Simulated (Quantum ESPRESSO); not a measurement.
# Single-point calculation, with input and output: CrN

CrN (R-3m, 2 atoms in the cell), computed with Kohn-Sham DFT of a periodic cell, PBE, SG15 PBE 1.2, spin-polarised (Quantum ESPRESSO 7.5).

The structure derives from a Materials Project entry.

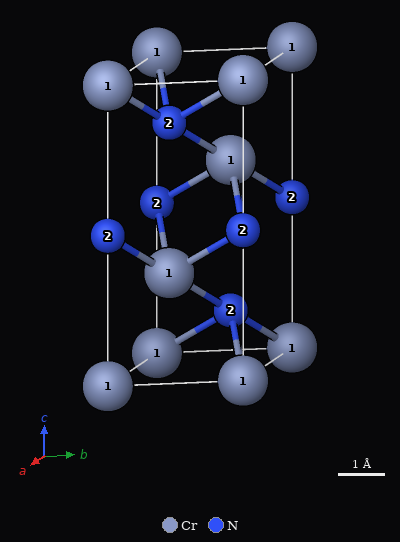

Fig. 1: The input geometry (ball-and-stick view of the cell 3 times as large as that of the calculation, set on its symmetry axes, seen slightly off an axis; atoms are numbered from 1 in the order of the input). An atom can appear more than once, as a periodic image.

### The input
```
&CONTROL
  calculation = 'scf'
  prefix = 'pwscf'
  outdir = './tmp'
  pseudo_dir = './pseudo'
  tprnfor = .true.
  tstress = .true.
  disk_io = 'nowf'
/
&SYSTEM
  ibrav = 0
  nat = 2
  ntyp = 2
  ecutwfc = 88
  nbnd = 19
  occupations = 'smearing'
  smearing = 'fd'
  degauss = 0.00367493
  nspin = 2
  starting_magnetization(1) = 0.2143
  starting_magnetization(2) = 0
/
&ELECTRONS
  conv_thr = 4d-10
  electron_maxstep = 120
  mixing_beta = 0.3
/
ATOMIC_SPECIES
Cr    51.9961 Cr_ONCV_PBE-1.2.upf
N     14.0070 N_ONCV_PBE-1.2.upf
CELL_PARAMETERS angstrom
   1.5045756221    0.8686671404    2.2801290340
  -1.5045756221    0.8686671404    2.2801290340
   0.0000000000   -1.7373342808    2.2801290340
ATOMIC_POSITIONS crystal
Cr     0.0000000000    0.0000000000    0.0000000000
N      0.5000000000    0.5000000000    0.5000000000
K_POINTS automatic
4 4 4 0 0 0
```

Machine: 2 threads of Arm Neoverse N1, 24 GiB of memory available, shared host.

Launch command:
```bash
OMP_NUM_THREADS=1 mpirun -n 2 pw.x -nk 2 -in pw.in > pw.out
```

### What the program printed
```
This program is part of the open-source Quantum ESPRESSO suite
     for quantum simulation of materials; please cite
         "P. Giannozzi et al., J. Phys.:Condens. Matter 21 395502 (2009);
         "P. Giannozzi et al., J. Phys.:Condens. Matter 29 465901 (2017);
         "P. Giannozzi et al., J. Chem. Phys. 152 154105 (2020);
          URL
     in publications or presentations arising from this work. More details at

     Message from routine setup:
     using ibrav=0 with symmetry is DISCOURAGED, use correct ibrav instead

     K-points division:     npool     =       2
     Subspace diagonalization in iterative solution of the eigenvalue problem:
     a serial algorithm will be used

     G-vector sticks info
     --------------------
     sticks:   dense  smooth     PW     G-vecs:    dense   smooth      PW
     Sum         731     731    219                13435    13435    2253

     Using Slab Decomposition

     bravais-lattice index     =            0
     lattice parameter (alat)  =       5.4171  a.u.
     unit-cell volume          =     120.6632 (a.u.)^3
     number of atoms/cell      =            2
     number of atomic types    =            2
     number of electrons       =        19.00
     number of Kohn-Sham states=           19
     kinetic-energy cutoff     =      88.0000  Ry
     charge density cutoff     =     352.0000  Ry
     scf convergence threshold =      4.0E-10
     mixing beta               =       0.3000
     number of iterations used =            8  plain     mixing
     Exchange-correlation= PBE
                           (   1   4   3   4   0   0   0)

     celldm(1)=   5.417064  celldm(2)=   0.000000  celldm(3)=   0.000000
     celldm(4)=   0.000000  celldm(5)=   0.000000  celldm(6)=   0.000000

     crystal axes: (cart. coord. in units of alat)
               a(1) = (   0.524867   0.303032   0.795416 )
               a(2) = (  -0.524867   0.303032   0.795416 )
               a(3) = (   0.000000  -0.606064   0.795416 )

     reciprocal axes: (cart. coord. in units 2 pi/alat)
               b(1) = (  0.952623  0.549997  0.419068 )
               b(2) = ( -0.952623  0.549997  0.419068 )
               b(3) = (  0.000000 -1.099994  0.419068 )

     PseudoPot. # 1 for Cr read from file:
     Cr_ONCV_PBE-1.2.upf
     Pseudo is Norm-conserving, Zval = 14.0
     Generated using ONCVPSP code by D. R. Hamann
     Using radial grid of  602 points,  6 beta functions with:
                l(1) =   0
                l(2) =   0
                l(3) =   1
                l(4) =   1
                l(5) =   2
                l(6) =   2

     PseudoPot. # 2 for N  read from file:
     N_ONCV_PBE-1.2.upf
     Pseudo is Norm-conserving, Zval =  5.0
     Generated using ONCVPSP code by D. R. Hamann
     Using radial grid of  602 points,  4 beta functions with:
                l(1) =   0
                l(2) =   0
                l(3) =   1
                l(4) =   1

     atomic species   valence    mass     pseudopotential
     Cr               14.00    51.99610     Cr( 1.00)
     N                 5.00    14.00700     N ( 1.00)

     Starting magnetic structure
     atomic species   magnetization
     Cr              0.214
     N               0.000

     12 Sym. Ops., with inversion, found

   Cartesian axes

     site n.     atom                  positions (alat units)
         1        Cr     tau(   1) = (   0.0000000   0.0000000   0.0000000  )
         2        N      tau(   2) = (   0.0000000   0.0000000   1.1931241  )

     number of k points=    13  Fermi-Dirac smearing, width (Ry)=  0.0037
                       cart. coord. in units 2pi/alat
        k(    1) = (   0.0000000   0.0000000   0.0000000), wk =   0.0156250
        k(    2) = (   0.0000000  -0.2749986   0.1047670), wk =   0.0937500
        k(    3) = (   0.0000000   0.5499971  -0.2095339), wk =   0.0468750
        k(    4) = (  -0.2381557  -0.1374993   0.2095339), wk =   0.0937500
        k(    5) = (  -0.2381557   0.6874964  -0.1047670), wk =   0.1875000
        k(    6) = (  -0.2381557   0.4124978   0.0000000), wk =   0.0937500
        k(    7) = (   0.4763115   0.2749986  -0.4190679), wk =   0.0468750
        k(    8) = (   0.0000000   0.0000000   0.3143009), wk =   0.0312500
        k(    9) = (   0.0000000   0.8249957   0.0000000), wk =   0.0937500
        k(   10) = (   0.0000000   0.5499971   0.1047670), wk =   0.0937500
        k(   11) = (   0.7144672   0.4124978  -0.3143009), wk =   0.0937500
        k(   12) = (   0.7144672   0.1374993  -0.2095339), wk =   0.0937500
        k(   13) = (   0.0000000   0.0000000  -0.6286018), wk =   0.0156250

     Dense  grid:    13435 G-vectors     FFT dimensions: (  36,  36,  36)

     Generating pointlists ...
     new r_m :   0.2990 (alat units)  1.6198 (a.u.) for type    1
     new r_m :   0.2990 (alat units)  1.6198 (a.u.) for type    2

     Initial potential from superposition of free atoms

     starting charge      18.9299, renormalised to      19.0000
     Starting wfcs are random

     Self-consistent Calculation

     iteration #  1     ecut=    88.00 Ry     beta= 0.30
     Davidson diagonalization with overlap
     ethr =  1.00E-02,  avg # of iterations =  8.3

     total energy              =    -187.37274403 Ry
     estimated scf accuracy    <       0.57048595 Ry

     total magnetization       =     2.15 Bohr mag/cell
     absolute magnetization    =     2.19 Bohr mag/cell

     iteration #  2     ecut=    88.00 Ry     beta= 0.30
     Davidson diagonalization with overlap
     ethr =  3.00E-03,  avg # of iterations =  1.3

     total energy              =    -187.49495410 Ry
     estimated scf accuracy    <       0.10969409 Ry

     total magnetization       =     2.40 Bohr mag/cell
     absolute magnetization    =     2.59 Bohr mag/cell

     iteration #  3     ecut=    88.00 Ry     beta= 0.30
     Davidson diagonalization with overlap
     ethr =  5.77E-04,  avg # of iterations =  1.3

     total energy              =    -187.52326243 Ry
     estimated scf accuracy    <       0.01730178 Ry

     total magnetization       =     2.43 Bohr mag/cell
     absolute magnetization    =     2.54 Bohr mag/cell

     iteration #  4     ecut=    88.00 Ry     beta= 0.30
     Davidson diagonalization with overlap
     ethr =  9.11E-05,  avg # of iterations =  1.7

     total energy              =    -187.52694222 Ry
     estimated scf accuracy    <       0.00479142 Ry

     total magnetization       =     2.63 Bohr mag/cell
     absolute magnetization    =     2.73 Bohr mag/cell

     iteration #  5     ecut=    88.00 Ry     beta= 0.30
     Davidson diagonalization with overlap
     ethr =  2.52E-05,  avg # of iterations =  1.5

     total energy              =    -187.52854479 Ry
     estimated scf accuracy    <       0.00051332 Ry

     total magnetization       =     2.67 Bohr mag/cell
     absolute magnetization    =     2.76 Bohr mag/cell

     iteration #  6     ecut=    88.00 Ry     beta= 0.30
     Davidson diagonalization with overlap
     ethr =  2.70E-06,  avg # of iterations =  3.6

     total energy              =    -187.52896236 Ry
     estimated scf accuracy    <       0.00005700 Ry

     total magnetization       =     2.72 Bohr mag/cell
     absolute magnetization    =     2.82 Bohr mag/cell

     iteration #  7     ecut=    88.00 Ry     beta= 0.30
     Davidson diagonalization with overlap
     ethr =  3.00E-07,  avg # of iterations =  1.1

     total energy              =    -187.52897877 Ry
     estimated scf accuracy    <       0.00002100 Ry

     total magnetization       =     2.72 Bohr mag/cell
     absolute magnetization    =     2.83 Bohr mag/cell

     iteration #  8     ecut=    88.00 Ry     beta= 0.30
     Davidson diagonalization with overlap
     ethr =  1.11E-07,  avg # of iterations =  1.5

     total energy              =    -187.52898487 Ry
     estimated scf accuracy    <       0.00000284 Ry

     total magnetization       =     2.72 Bohr mag/cell
     absolute magnetization    =     2.84 Bohr mag/cell

     iteration #  9     ecut=    88.00 Ry     beta= 0.30
     Davidson diagonalization with overlap
     ethr =  1.50E-08,  avg # of iterations =  2.0

     total energy              =    -187.52899043 Ry
     estimated scf accuracy    <       0.00000130 Ry

     total magnetization       =     2.72 Bohr mag/cell
     absolute magnetization    =     2.84 Bohr mag/cell

     iteration # 10     ecut=    88.00 Ry     beta= 0.30
     Davidson diagonalization with overlap
     ethr =  6.85E-09,  avg # of iterations =  1.5

     total energy              =    -187.52899052 Ry
     estimated scf accuracy    <       0.00000047 Ry

     total magnetization       =     2.72 Bohr mag/cell
     absolute magnetization    =     2.84 Bohr mag/cell

     iteration # 11     ecut=    88.00 Ry     beta= 0.30
     Davidson diagonalization with overlap
     ethr =  2.47E-09,  avg # of iterations =  1.5

     total energy              =    -187.52899083 Ry
     estimated scf accuracy    <       0.00000006 Ry

     total magnetization       =     2.72 Bohr mag/cell
     absolute magnetization    =     2.85 Bohr mag/cell

     iteration # 12     ecut=    88.00 Ry     beta= 0.30
     Davidson diagonalization with overlap
     ethr =  3.30E-10,  avg # of iterations =  1.6

     total energy              =    -187.52899085 Ry
     estimated scf accuracy    <          3.0E-09 Ry

     total magnetization       =     2.72 Bohr mag/cell
     absolute magnetization    =     2.84 Bohr mag/cell

     iteration # 13     ecut=    88.00 Ry     beta= 0.30
     Davidson diagonalization with overlap
     ethr =  1.59E-11,  avg # of iterations =  2.0

     total energy              =    -187.52899085 Ry
     estimated scf accuracy    <          1.4E-09 Ry

     total magnetization       =     2.72 Bohr mag/cell
     absolute magnetization    =     2.84 Bohr mag/cell

     iteration # 14     ecut=    88.00 Ry     beta= 0.30
     Davidson diagonalization with overlap
     ethr =  7.43E-12,  avg # of iterations =  2.0

     Magnetic moment per site  (integrated on atomic sphere of radius R)
     atom   1 (R=0.299)  charge= 11.2171  magn=  2.3494
     atom   2 (R=0.299)  charge=  4.5698  magn= -0.0556

     End of self-consistent calculation

 ------ SPIN UP ------------

          k = 0.0000 0.0000 0.0000 (  1693 PWs)   bands (ev):

   -55.2492 -26.8055 -26.8055 -26.7726   0.2621  14.8603  14.8603  15.4201
    15.9639  15.9639  16.3435  16.3435  16.5490  23.3857  32.6777  36.0278
    36.0278  37.9912  43.0975

          k = 0.0000-0.2750 0.1048 (  1677 PWs)   bands (ev):

   -55.2326 -26.9282 -26.8128 -26.7928   1.3211  11.7366  12.9076  13.4920
    15.7640  16.1102  16.7843  19.7825  19.7877  25.2632  30.3137  34.2815
    35.8114  38.6171  40.1788

          k = 0.0000 0.5500-0.2095 (  1670 PWs)   bands (ev):

   -55.2159 -27.0535 -26.8201 -26.8081   2.8100   9.0627  11.7902  12.4354
    16.4534  16.7213  17.7635  21.4904  21.7261  24.2534  31.0016  31.8335
    33.2254  40.9409  43.5821

          k =-0.2382-0.1375 0.2095 (  1686 PWs)   bands (ev):

   -55.2247 -26.9157 -26.8560 -26.8248   1.5066  11.3769  13.9036  14.0599
    14.5143  16.6819  17.4492  17.6230  19.5141  26.7876  30.9585  32.8710
    34.7586  35.8879  43.4217

          k =-0.2382 0.6875-0.1048 (  1675 PWs)   bands (ev):

   -55.2080 -27.0118 -26.8927 -26.8375   2.5507  10.4244  11.8973  13.1905
    15.5601  16.8316  17.5526  19.5459  19.9667  27.5469  29.4076  30.6966
    35.3116  37.6386  43.7952

          k =-0.2382 0.4125 0.0000 (  1678 PWs)   bands (ev):

   -55.2160 -26.9660 -26.9024 -26.8120   2.3502  10.4548  12.0247  12.5777
    16.2137  16.6941  17.8105  18.5209  21.4059  27.1726  29.3599  31.2216
    35.4476  38.7441  42.0301

          k = 0.4763 0.2750-0.4191 (  1672 PWs)   bands (ev):

   -55.2001 -27.0319 -26.9065 -26.8625   2.3337  11.2171  13.3481  14.1666
    14.8792  16.9629  17.0874  17.2321  18.9760  26.7632  30.2103  30.5890
    36.1969  37.5266  46.7161

          k = 0.0000 0.0000 0.3143 (  1699 PWs)   bands (ev):

   -55.2254 -26.9248 -26.8274 -26.8274   1.4736  12.2322  12.8000  12.8000
    15.8484  15.8484  16.8251  19.9164  19.9164  25.2006  31.0616  34.1559
    34.1559  39.1638  40.0641

          k = 0.0000 0.8250 0.0000 (  1694 PWs)   bands (ev):

   -55.2087 -26.9949 -26.8958 -26.8349   2.5536  10.3955  11.9798  12.2105
    16.0813  17.1777  17.6646  18.6626  21.6366  26.6474  29.3524  31.6765
    34.0865  37.8097  42.8450

          k = 0.0000 0.5500 0.1048 (  1674 PWs)   bands (ev):

   -55.2080 -26.9815 -26.8975 -26.8634   2.5372  10.6539  12.0321  12.6584
    16.0200  16.7386  17.2460  19.5821  19.9412  27.4714  30.0430  30.6665
    34.4197  39.0829  42.5303

          k = 0.7145 0.4125-0.3143 (  1687 PWs)   bands (ev):

   -55.2008 -27.0244 -26.8849 -26.8779   2.7363  10.4927  11.9217  12.4973
    15.7833  17.0300  17.6511  19.5906  20.0551  26.8501  29.4792  31.1274
    33.7555  38.7531  43.6967

          k = 0.7145 0.1375-0.2095 (  1682 PWs)   bands (ev):

   -55.2001 -26.9762 -26.9382 -26.8900   2.7109  11.5244  11.7530  12.1158
    16.7586  16.7977  17.1010  18.5124  19.3972  29.1663  29.1837  30.6132
    33.5540  39.7469  40.5529

          k = 0.0000 0.0000-0.6286 (  1716 PWs)   bands (ev):

   -55.2014 -27.0737 -26.8492 -26.8492   3.2233   9.2012  11.5626  11.5626
    16.8736  16.8736  18.0187  21.8234  21.8234  23.4382  31.1366  31.1366
    32.3522  40.1571  44.1720

 ------ SPIN DOWN ----------

          k = 0.0000 0.0000 0.0000 (  1693 PWs)   bands (ev):

   -53.1754 -24.0983 -24.0983 -24.0412   0.3474  15.8916  15.8916  16.3958
    17.8500  17.8500  18.4569  18.4569  18.5065  24.0357  33.2475  37.2445
    37.2445  39.0169  44.6005

          k = 0.0000-0.2750 0.1048 (  1677 PWs)   bands (ev):

   -53.1583 -24.2330 -24.1054 -24.0648   1.3770  12.4046  13.7236  14.2687
    18.8120  19.2003  19.2183  21.1469  21.1691  25.8684  31.3552  35.2229
    36.7752  39.4780  41.2958

          k = 0.0000 0.5500-0.2095 (  1670 PWs)   bands (ev):

   -53.1411 -24.3716 -24.1125 -24.0815   2.7861   9.6853  12.6119  13.2206
    19.7467  19.9043  20.7972  22.9045  23.1525  24.8282  31.7627  32.5602
    34.0280  42.0995  44.1374

          k =-0.2382-0.1375 0.2095 (  1686 PWs)   bands (ev):

   -53.1502 -24.2122 -24.1529 -24.1052   1.5606  11.8878  14.5212  15.0376
    16.8976  18.8081  20.1628  20.2595  21.1777  27.3795  32.3082  33.9027
    35.6754  36.7582  44.1896

          k =-0.2382 0.6875-0.1048 (  1675 PWs)   bands (ev):

   -53.1331 -24.3199 -24.1897 -24.1196   2.5691  10.9455  12.5586  13.8036
    18.0899  20.1321  20.7624  21.2085  21.7436  28.2391  30.4051  31.6479
    36.0903  38.6108  44.4392

          k =-0.2382 0.4125 0.0000 (  1678 PWs)   bands (ev):

   -53.1412 -24.2778 -24.1960 -24.0898   2.3660  11.0565  12.7876  13.2604
    19.5047  19.7089  20.2167  20.5414  22.8423  27.7498  30.3297  32.1111
    36.3591  39.5603  42.8927

          k = 0.4763 0.2750-0.4191 (  1672 PWs)   bands (ev):

   -53.1251 -24.3343 -24.2076 -24.1488   2.3861  11.4173  14.2146  14.8652
    15.8641  19.2166  20.6131  20.7298  21.0359  27.9182  30.6250  32.1924
    37.0253  38.3379  47.4796

          k = 0.0000 0.0000 0.3143 (  1699 PWs)   bands (ev):

   -53.1511 -24.2090 -24.1206 -24.1206   1.5294  12.8525  13.5519  13.5519
    18.9203  18.9203  19.1509  21.3655  21.3655  25.8969  32.0187  35.2654
    35.2654  40.2467  41.0037

          k = 0.0000 0.8250 0.0000 (  1694 PWs)   bands (ev):

   -53.1340 -24.2938 -24.1880 -24.1279   2.5669  10.9500  12.6690  12.9980
    19.3986  19.8789  20.0314  20.9764  23.1156  27.2932  30.3538  32.5797
    35.0420  38.6421  43.7293

          k = 0.0000 0.5500 0.1048 (  1674 PWs)   bands (ev):

   -53.1331 -24.2938 -24.1757 -24.1602   2.5561  11.2026  12.6730  13.2749
    18.5331  20.0844  20.3158  21.2854  21.7427  28.3369  31.0116  31.5262
    35.1662  40.0271  43.2826

          k = 0.7145 0.4125-0.3143 (  1687 PWs)   bands (ev):

   -53.1259 -24.3185 -24.1815 -24.1752   2.7552  10.9949  12.6057  13.1005
    18.2831  20.4354  20.7187  21.2909  21.8487  27.7366  30.4543  32.0385
    34.6060  39.6086  44.3546

          k = 0.7145 0.1375-0.2095 (  1682 PWs)   bands (ev):

   -53.1250 -24.2701 -24.2432 -24.1823   2.7361  12.0416  12.3162  12.6313
    19.3692  19.4692  20.5868  20.6021  21.2453  30.0505  30.1744  31.4675
    34.4717  40.5991  41.2685

          k = 0.0000 0.0000-0.6286 (  1716 PWs)   bands (ev):

   -53.1267 -24.3724 -24.1427 -24.1427   3.1920   9.8086  12.3270  12.3270
    20.2474  20.2474  20.7963  23.3044  23.3044  24.0735  32.0201  32.0201
    33.0367  41.4771  45.0048

     the Fermi energy is    17.6479 ev

!    total energy              =    -187.52899085 Ry
     estimated scf accuracy    <          3.8E-10 Ry
     smearing contrib. (-TS)   =      -0.00111849 Ry
     internal energy E=F+TS    =    -187.52787235 Ry

     The total energy is F=E-TS. E is the sum of the following terms:
     one-electron contribution =     -51.02632138 Ry
     hartree contribution      =      36.49633101 Ry
     xc contribution           =     -24.36453082 Ry
     ewald contribution        =    -148.63335116 Ry

     total magnetization       =     2.72 Bohr mag/cell
     absolute magnetization    =     2.84 Bohr mag/cell

     convergence has been achieved in  14 iterations

     Forces acting on atoms (cartesian axes, Ry/au):

     atom    1 type  1   force =     0.00000000    0.00000000   -0.00000000
     atom    2 type  2   force =    -0.00000000   -0.00000000    0.00000000

     Total force =     0.000000     Total SCF correction =     0.000000

     Computing stress (Cartesian axis) and pressure

          total   stress  (Ry/bohr**3)                   (kbar)     P=       42.23
  -0.00015572   0.00000000   0.00000000          -22.91        0.00        0.00
  -0.00000000  -0.00015572   0.00000000           -0.00      -22.91        0.00
  -0.00000000  -0.00000000   0.00117273           -0.00       -0.00      172.51

=------------------------------------------------------------------------------=
   JOB DONE.
=------------------------------------------------------------------------------=
```

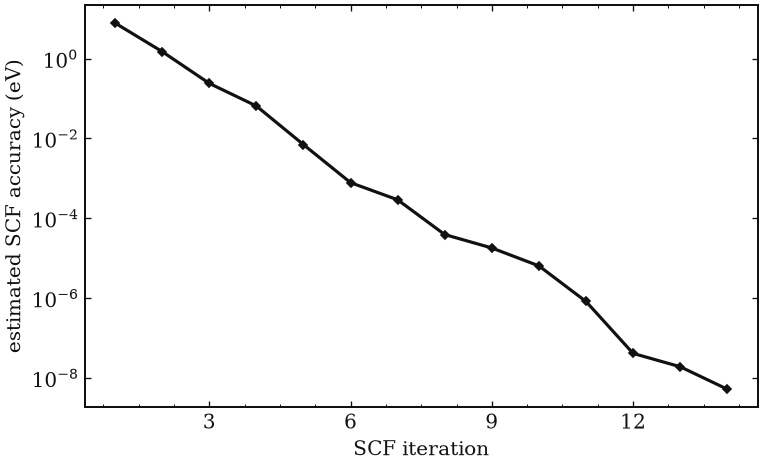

Fig. 2: Convergence of the self-consistent field: estimated SCF accuracy against the iteration. The field takes 14 iterations in all.

### Results in brief

```csv
quantity,value
outcome,converged
space group (tolerance 0.01 Å),R-3m (166)
electrons treated,19
free energy,−2551.4619 eV
Fermi energy,17.648 eV
gap on the k-point mesh,none (metallic)
net moment of the cell,2.72 μB
integrated absolute moment,2.84 μB
pressure,4.22 GPa
largest force (length of the vector),under 0.001 eV/Å
wall time,18 s (CPU time 36 s)
peak memory,0.14 GiB
```

### Notes

Points of doubt noted for this run: coarse mesh. The k-point mesh is coarse for a cell of this size, so the results may not be converged.
